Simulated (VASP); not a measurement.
# Nb3Sb: structure and properties in VASP, part 2 of 5

Aim: relax Nb3Sb, then compute properties on the relaxed cell. The start is a cell from a database of measured crystal structures.

VASP 6.6.1, plane waves and PAW; the level of theory is named at each step.

Still holding for the runs below: The k-mesh is coarse for a metal.

So far. Step 3 (Relaxing cell and atoms (PBEsol + D3(BJ))): It ends with forces that vanish by symmetry and a pressure of -0.06 GPa. The volume lies -5.4 % from that of the database's start, which holds the thermal and zero-point expansion of its experiment. The relaxed cell has a = 5.168 Å (conventional setting).

### Step 4. Second relaxation

Level of this step: PBEsol with D3(BJ); plane waves and PAW (Nb_sv, Sb) (VASP).

A relaxation keeps the plane waves of the cell it began with, so it is repeated from the new cell, on a basis made for it. The mesh changes with the cell too.

Contents of INCAR:

```
SYSTEM = Nb3Sb
PREC = Accurate
ENCUT = 400
EDIFF = 1E-06
NELM = 100
ISMEAR = 1
SIGMA = 0.2
LREAL = .FALSE.
ALGO = Normal
GGA = PS
IVDW = 12
NBANDS = 54
LASPH = .TRUE.
LORBIT = 11
LWAVE = .FALSE.
LCHARG = .FALSE.
KPAR = 4
IBRION = 2
NSW = 60
ISIF = 3
EDIFFG = -0.01
```

Contents of POSCAR:

```
Nb3Sb
1.0
    5.1682402052      0.0000000000      0.0000000000
    0.0000000000      5.1682402052      0.0000000000
    0.0000000000      0.0000000000      5.1682402052
Nb Sb
6 2
Direct
    0.2500000000      0.0000000000      0.5000000000
    0.5000000000      0.7500000000      0.0000000000
    0.7500000000      0.0000000000      0.5000000000
    0.5000000000      0.2500000000      0.0000000000
    0.0000000000      0.5000000000      0.7500000000
    0.0000000000      0.5000000000      0.2500000000
    0.0000000000      0.0000000000      0.0000000000
    0.5000000000      0.5000000000      0.5000000000
```

Contents of KPOINTS:

```
Automatic mesh
0
Gamma
5 5 5
0 0 0
```

PAW data sets: Nb_sv and Sb (PBE family, release 64).

Command:

```console
$ mpirun -np 4 vasp_std
```

The program printed:

```text
[... set-up lines as in an earlier step ...]
 entering main loop
       N       E                     dE             d eps       ncg     rms          rms(c)
DAV:   1     0.964189539428E+03    0.96419E+03   -0.40698E+04  1088   0.137E+03
DAV:   2     0.871641188195E+01   -0.95547E+03   -0.93380E+03  1324   0.566E+02
DAV:   3    -0.735624174695E+02   -0.82279E+02   -0.80492E+02  1784   0.120E+02
DAV:   4    -0.796518033229E+02   -0.60894E+01   -0.60485E+01  1840   0.311E+01
DAV:   5    -0.800778372771E+02   -0.42603E+00   -0.42519E+00  1784   0.776E+00    0.211E+01
DAV:   6    -0.777091613400E+02    0.23687E+01   -0.52248E+00  1496   0.129E+01    0.807E+00
DAV:   7    -0.773570958633E+02    0.35207E+00   -0.18245E+00  1712   0.663E+00    0.249E+00
DAV:   8    -0.773482082224E+02    0.88876E-02   -0.22113E-01  1544   0.201E+00    0.797E-01
DAV:   9    -0.773481821908E+02    0.26032E-04   -0.31606E-02  1552   0.965E-01    0.437E-01
DAV:  10    -0.773483337306E+02   -0.15154E-03   -0.71245E-03  1528   0.503E-01    0.321E-02
DAV:  11    -0.773483528372E+02   -0.19107E-04   -0.48390E-04  1752   0.139E-01    0.325E-02
DAV:  12    -0.773483468687E+02    0.59685E-05   -0.39617E-05  1746   0.279E-02    0.624E-03
DAV:  13    -0.773483463957E+02    0.47304E-06   -0.34009E-06  1080   0.985E-03
   1 F= -.83661181E+02 E0= -.83664398E+02  d E =-.836612E+02
 curvature:   0.00 expect dE= 0.000E+00 dE for cont linesearch  0.000E+00
 trial: gam= 0.00000 g(F)=  0.172E-48 g(S)=  0.183E-02 ort = 0.000E+00 (trialstep = 0.100E+01)
 search vector abs. value=  0.183E-02
 bond charge predicted
       N       E                     dE             d eps       ncg     rms          rms(c)
DAV:   1    -0.774050705670E+02   -0.56724E-01   -0.82770E-01  1238   0.697E+00    0.117E+00
DAV:   2    -0.773890602083E+02    0.16010E-01   -0.84934E-02  1544   0.190E+00    0.539E-01
DAV:   3    -0.773832828786E+02    0.57773E-02   -0.29103E-02  1700   0.946E-01    0.245E-01
DAV:   4    -0.773836405273E+02   -0.35765E-03   -0.45684E-03  1544   0.266E-01    0.778E-02
DAV:   5    -0.773838147889E+02   -0.17426E-03   -0.13192E-03  1840   0.164E-01    0.908E-02
DAV:   6    -0.773839463903E+02   -0.13160E-03   -0.41848E-04  1840   0.696E-02    0.256E-02
DAV:   7    -0.773839478108E+02   -0.14205E-05   -0.36822E-05  1554   0.263E-02    0.721E-03
DAV:   8    -0.773839471403E+02    0.67052E-06   -0.85962E-06  1496   0.121E-02
   2 F= -.83660146E+02 E0= -.83663438E+02  d E =0.103547E-02
 trial-energy change:    0.001035  1 .order    0.001061   -0.001829    0.003951
 step:   0.3222(harm=  0.3165)  dis= 0.00000  next Energy=   -83.661477 (dE=-0.296E-03)
 bond charge predicted
       N       E                     dE             d eps       ncg     rms          rms(c)
DAV:   1    -0.773702383883E+02    0.13709E-01   -0.37976E-01  1208   0.472E+00    0.802E-01
DAV:   2    -0.773627424996E+02    0.74959E-02   -0.38673E-02  1538   0.129E+00    0.363E-01
DAV:   3    -0.773600902848E+02    0.26522E-02   -0.13290E-02  1712   0.639E-01    0.169E-01
DAV:   4    -0.773602883242E+02   -0.19804E-03   -0.20872E-03  1552   0.181E-01    0.536E-02
DAV:   5    -0.773603882077E+02   -0.99884E-04   -0.59002E-04  1840   0.110E-01    0.607E-02
DAV:   6    -0.773604812498E+02   -0.93042E-04   -0.19501E-04  1880   0.477E-02    0.173E-02
DAV:   7    -0.773604884653E+02   -0.72154E-05   -0.16327E-05  1480   0.178E-02    0.474E-03
DAV:   8    -0.773604882280E+02    0.23726E-06   -0.23575E-06   944   0.827E-03
   3 F= -.83661483E+02 E0= -.83664725E+02  d E =-.301852E-03
 curvature:  -0.16 expect dE=-0.182E-06 dE for cont linesearch -0.182E-06
 trial: gam=-0.02442 g(F)=  0.859E-48 g(S)=  0.115E-05 ort = 0.458E-04 (trialstep = 0.864E+00)
 search vector abs. value=  0.820E-09
 reached required accuracy - stopping structural energy minimisation
```

It took 21 s on 4 MPI ranks of Intel Xeon 6975P-C (Granite Rapids), shared host; peak memory 0.9 GiB; 81 s of CPU time.

From OUTCAR (step 4):

```text
  LATTYP: Found a simple cubic cell.
 ALAT       =     5.1682402052

 Found     10 irreducible k-points:

   ENCUT  =  400.0 eV  29.40 Ry    5.42 a.u.   8.43  8.43  8.43*2*pi/ulx,y,z

   NELECT =      88.0000    total number of electrons

 Edisp (eV)   -6.27620

 E-fermi :  12.5757

 k-point     1 :       0.0000    0.0000    0.0000
  band No.  band energies     occupation
    ...
     40      11.6437      2.00000
     41      11.6437      2.00000
     42      11.6437      2.00000
     43      12.3303      2.07091
     44      12.3303      2.07091
     45      13.8222     -0.00000
     46      14.9531     -0.00000
     47      14.9531     -0.00000
     48      14.9531     -0.00000
     49      16.0174     -0.00000
    ...

 k-point     2 :       0.2000    0.0000    0.0000
  band No.  band energies     occupation
    ...
     40      11.6134      2.00000
     41      11.6343      2.00000
     42      11.6343      2.00000
     43      12.3729      2.05308
     44      12.3852      2.03889
     45      14.2675     -0.00000
     46      14.5285     -0.00000
     47      14.7605     -0.00000
     48      14.7605     -0.00000
     49      15.5617     -0.00000
    ...

 Edisp (eV)   -6.30099

  Total       0.00796     0.00796     0.00796     0.00000    -0.00000    -0.00000
  in kB       0.09225     0.09225     0.09225     0.00000    -0.00000    -0.00000
  external pressure =        0.09 kB  Pullay stress =        0.00 kB

  energy-cutoff  :      400.00
  volume of cell :      138.30
      direct lattice vectors                 reciprocal lattice vectors
     5.171433323 -0.000000000  0.000000000     0.193369988  0.000000000 -0.000000000
    -0.000000000  5.171433323  0.000000000     0.000000000  0.193369988 -0.000000000
     0.000000000  0.000000000  5.171433323    -0.000000000 -0.000000000  0.193369988

 POSITION                                       TOTAL-FORCE (eV/Angst)
 -----------------------------------------------------------------------------------
      1.29286     -0.00000      2.58572        -0.000000      0.000000      0.000000
      2.58572      3.87857      0.00000         0.000000      0.000000     -0.000000
      3.87857     -0.00000      2.58572         0.000000      0.000000     -0.000000
      2.58572      1.29286      0.00000        -0.000000     -0.000000      0.000000
      0.00000      2.58572      3.87857        -0.000000     -0.000000      0.000000
     -0.00000      2.58572      1.29286        -0.000000      0.000000     -0.000000
      0.00000      0.00000      0.00000        -0.000000     -0.000000     -0.000000
      2.58572      2.58572      2.58572        -0.000000     -0.000000     -0.000000
 -----------------------------------------------------------------------------------
    total drift:                                0.000000      0.000000     -0.000000

  FREE ENERGIE OF THE ION-ELECTRON SYSTEM (eV)
  ---------------------------------------------------
  free  energy   TOTEN  =       -83.6614828805 eV

  energy  without entropy=      -83.6712093155  energy(sigma->0) =      -83.66472503

 total charge
# of ion       s       p       d       tot
------------------------------------------
    1        2.183   6.011   2.632  10.827
    2        2.183   6.011   2.632  10.827
    3        2.183   6.011   2.632  10.827
    4        2.183   6.011   2.632  10.827
    5        2.183   6.011   2.632  10.827
    6        2.183   6.011   2.632  10.827
    7        1.060   1.421   0.118   2.599
    8        1.060   1.421   0.118   2.599
--------------------------------------------------
tot         15.221  38.907  16.031  70.159

[... 5 parts as in an earlier step ...]

[... 7 further parts left out ...]
```

CONTCAR:

```
Nb3Sb
   1.00000000000000
     5.1714333228152825   -0.0000000000000000    0.0000000000000000
    -0.0000000000000000    5.1714333228152825    0.0000000000000000
     0.0000000000000000    0.0000000000000000    5.1714333228152825
  Nb              Sb
     6     2
Direct
     0.2500000000000000    0.0000000000000000    0.5000000000000000
     0.5000000000000000    0.7500000000000000    0.0000000000000000
     0.7500000000000000    0.0000000000000000    0.5000000000000000
     0.5000000000000000    0.2500000000000000    0.0000000000000000
     0.0000000000000000    0.5000000000000000    0.7500000000000000
     0.0000000000000000    0.5000000000000000    0.2500000000000000
     0.0000000000000000    0.0000000000000000    0.0000000000000000
     0.5000000000000000    0.5000000000000000    0.5000000000000000
```

Little changed from the start: no atom moved by 0.005 Å and no cell edge by 0.1 %.

Numbers from this step:

| Property | Result |
| --- | --- |
| free energy (TOTEN) | -83.6615 eV |
| energy at zero smearing | -83.6647 eV |
| Fermi energy | 12.58 eV |
| pressure | 0.009225 GPa |
| SCF cycles over all ionic steps | 29 |

It ends with forces that vanish by symmetry and a pressure of 0.01 GPa.

### Step 5. Density, ELF and potential (PBEsol + D3(BJ))

The relaxed cell gets a fresh self-consistent run, on a basis set for its own volume, to fix the density and to check the remaining stress.

Edit INCAR of step 4 so:

```diff
@@ -15,7 +15,5 @@
 LWAVE = .FALSE.
-LCHARG = .FALSE.
-KPAR = 4
-IBRION = 2
-NSW = 60
-ISIF = 3
-EDIFFG = -0.01
+LCHARG = .TRUE.
+ISIF = 2
+LELF = .TRUE.
+LVHAR = .TRUE.
```

Edit POSCAR of step 4 so:

```diff
@@ -2,5 +2,5 @@
 1.0
-    5.1682402052      0.0000000000      0.0000000000
-    0.0000000000      5.1682402052      0.0000000000
-    0.0000000000      0.0000000000      5.1682402052
+    5.1714333228      0.0000000000      0.0000000000
+    0.0000000000      5.1714333228      0.0000000000
+    0.0000000000      0.0000000000      5.1714333228
 Nb Sb
```

KPOINTS is that of step 4.

Command:

```console
$ mpirun -np 4 vasp_std
```

The program printed:

```text
[banner, memory and clock lines left out]
running    4 mpi-ranks, on    1 nodes
 distrk:  each k-point on    4 cores,    1 groups
 distr:  one band on    1 cores,    4 groups

 POSCAR found type information on POSCAR NbSb
 POSCAR found :  2 types and       8 ions
 [... a notice as in an earlier step ...]

 LDA part: xc-table for (Slater+PW92), standard interpolation
|                                                                             |
|           W    W    AA    RRRRR   N    N  II  N    N   GGGG   !!!           |
|           W    W   A  A   R    R  NN   N  II  NN   N  G    G  !!!           |
|           W    W  A    A  R    R  N N  N  II  N N  N  G       !!!           |
|           W WW W  AAAAAA  RRRRR   N  N N  II  N  N N  G  GGG   !            |
|           WW  WW  A    A  R   R   N   NN  II  N   NN  G    G                |
|           W    W  A    A  R    R  N    N  II  N    N   GGGG   !!!           |
|                                                                             |
|     The number of bands has been changed from the values supplied in        |
|     The orbitals not found in the WAVECAR file will be initialized with     |
|     random numbers, which is usually adequate. For correlated               |
|     calculations, however, you should redo the groundstate calculation.     |
|     I found NBANDS = 54. Now, NBANDS = 56.                                  |
|                                                                             |

 POSCAR, INCAR and KPOINTS ok, starting setup
 FFT: planning ... GRIDC
 FFT: planning ... GRID_SOFT
 FFT: planning ... GRID
 WAVECAR not read
 entering main loop
       N       E                     dE             d eps       ncg     rms          rms(c)
DAV:   1     0.949098239254E+03    0.94910E+03   -0.40389E+04  1120   0.132E+03
DAV:   2     0.362991380869E+01   -0.94547E+03   -0.92034E+03  1400   0.549E+02
DAV:   3    -0.740138516916E+02   -0.77644E+02   -0.76014E+02  1848   0.114E+02
DAV:   4    -0.797467569188E+02   -0.57329E+01   -0.56989E+01  1928   0.293E+01
DAV:   5    -0.801095659465E+02   -0.36281E+00   -0.36227E+00  1800   0.706E+00    0.210E+01
DAV:   6    -0.777271477029E+02    0.23824E+01   -0.51446E+00  1576   0.124E+01    0.804E+00
DAV:   7    -0.773726340590E+02    0.35451E+00   -0.18063E+00  1824   0.640E+00    0.248E+00
DAV:   8    -0.773618148247E+02    0.10819E-01   -0.20446E-01  1584   0.193E+00    0.772E-01
DAV:   9    -0.773618042749E+02    0.10550E-04   -0.29346E-02  1640   0.905E-01    0.430E-01
DAV:  10    -0.773620291605E+02   -0.22489E-03   -0.66706E-03  1608   0.467E-01    0.377E-02
DAV:  11    -0.773620497097E+02   -0.20549E-04   -0.42989E-04  1792   0.132E-01    0.335E-02
DAV:  12    -0.773620423067E+02    0.74031E-05   -0.35220E-05  1872   0.256E-02    0.431E-03
DAV:  13    -0.773620427295E+02   -0.42283E-06   -0.24568E-06  1144   0.766E-03
   1 F= -.83663037E+02 E0= -.83666276E+02  d E =0.971553E-02
```

Run time: 8.4 s. Hardware: 4 MPI ranks; peak memory 0.58 GiB.

OUTCAR, selected parts (step 5):

```text
   k-points           NKPTS =     10   k-points in BZ     NKDIM =     10   number of bands    NBANDS=     56

   NELECT =      88.0000    total number of electrons

 E-fermi :  12.5759

 k-point     1 :       0.0000    0.0000    0.0000
  band No.  band energies     occupation
    ...
     40      11.6438      2.00000
     41      11.6438      2.00000
     42      11.6438      2.00000
     43      12.3305      2.07091
     44      12.3305      2.07091
     45      13.8220     -0.00000
     46      14.9533     -0.00000
     47      14.9534     -0.00000
     48      14.9534     -0.00000
     49      16.0176     -0.00000
    ...

 Edisp (eV)   -6.30099

  Total      -0.00839    -0.00839    -0.00839     0.00000    -0.00000     0.00000
  in kB      -0.09717    -0.09717    -0.09717     0.00000    -0.00000     0.00000
  external pressure =       -0.10 kB  Pullay stress =        0.00 kB

 POSITION                                       TOTAL-FORCE (eV/Angst)
 -----------------------------------------------------------------------------------
      1.29286      0.00000      2.58572        -0.000000     -0.000000     -0.000000
      2.58572      3.87857      0.00000         0.000000     -0.000000      0.000000
      3.87857      0.00000      2.58572         0.000000      0.000000      0.000000
      2.58572      1.29286      0.00000        -0.000000      0.000000      0.000000
      0.00000      2.58572      3.87857        -0.000000     -0.000000      0.000000
      0.00000      2.58572      1.29286         0.000000      0.000000     -0.000000
      0.00000      0.00000      0.00000         0.000000     -0.000000     -0.000000
      2.58572      2.58572      2.58572         0.000000     -0.000000     -0.000000
 -----------------------------------------------------------------------------------
    total drift:                                0.000000      0.000000     -0.000000

  FREE ENERGIE OF THE ION-ELECTRON SYSTEM (eV)
  ---------------------------------------------------
  free  energy   TOTEN  =       -83.6630373821 eV

  energy  without entropy=      -83.6727529094  energy(sigma->0) =      -83.66627589

[... 5 parts as in an earlier step ...]

[... 11 further parts left out ...]
```

Numbers from this step:

```
SCF cycles              : 13
bands                   : 56
free energy (TOTEN)     : -83.6630 eV
energy at zero smearing : -83.6663 eV
pressure                : -0.009717 GPa
```

Valence electrons inside each PAW sphere by angular momentum. Sphere charges, by row:

```csv
atom,s (e),p (e),d (e),tot (e)
Nb1,2.184,6.011,2.632,10.83
Nb2,2.184,6.011,2.632,10.83
Nb3,2.184,6.011,2.632,10.83
Nb4,2.184,6.011,2.632,10.83
Nb5,2.184,6.011,2.632,10.83
Nb6,2.184,6.011,2.632,10.83
Sb7,1.06,1.421,0.118,2.599
Sb8,1.06,1.421,0.118,2.599
```

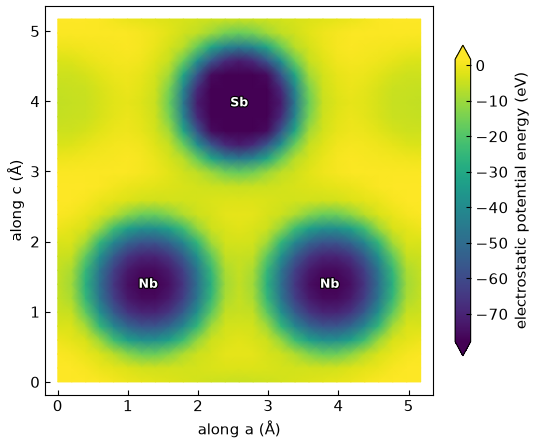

Electrostatic potential energy in the ac plane at fractional y = 0.000, with atoms of Nb and Sb within 0.2 Å of it. With pseudopotentials it is smooth inside the atoms' cores, unlike the true potential. The map starts off the cell's origin, so that atoms lie inside it.

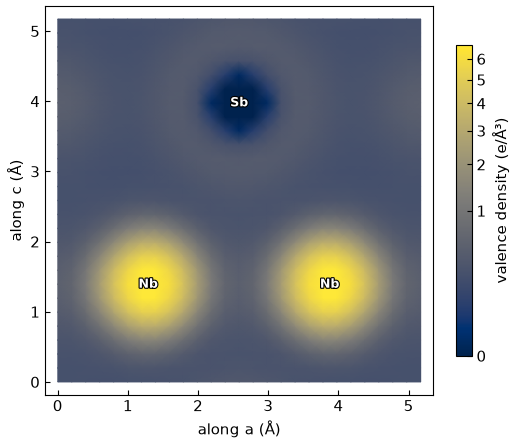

Valence density in the ac plane at fractional y = 0.000, with atoms of Nb and Sb within 0.2 Å of it. It is the smooth field of the valence electrons, not physical close to the nuclei. The map starts off the cell's origin, so that atoms lie inside it. The colour scale is stretched toward low values.

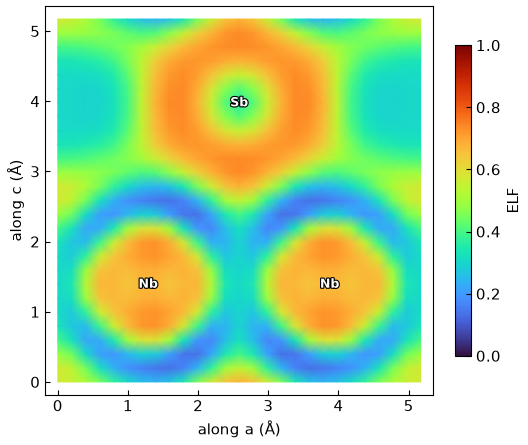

ELF in the ac plane at fractional y = 0.000, with atoms of Nb and Sb within 0.2 Å of it. It is the smooth field of the valence electrons, not physical close to the nuclei. The map starts off the cell's origin, so that atoms lie inside it.

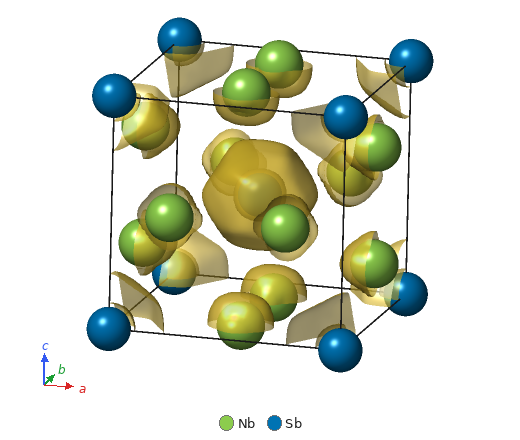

Surface of ELF = 0.66.

In this run the pressure is -0.01 GPa, small enough to go on.

(Part 2 of 5 ends here.)

[Lines on the potential files, build, host, timing and source positions are cut from VASP's logs without a mark.]

[Logs are printed without paths, hosts, clocks, repeated set-up lines and the standing remarks that a program may print on its own settings, such as how far it seeks lower states.]

[Hosts, paths, dates, database ids (printed as entryN), source tags and the programs' standing remarks are cut or masked in the printed files.]

[A measured line is paired with the nearest computed mode of its activity, which favours agreement.]

[In band tables of VASP the shares of atoms and orbitals are scaled to a sum of 1 inside the atoms' spheres.]
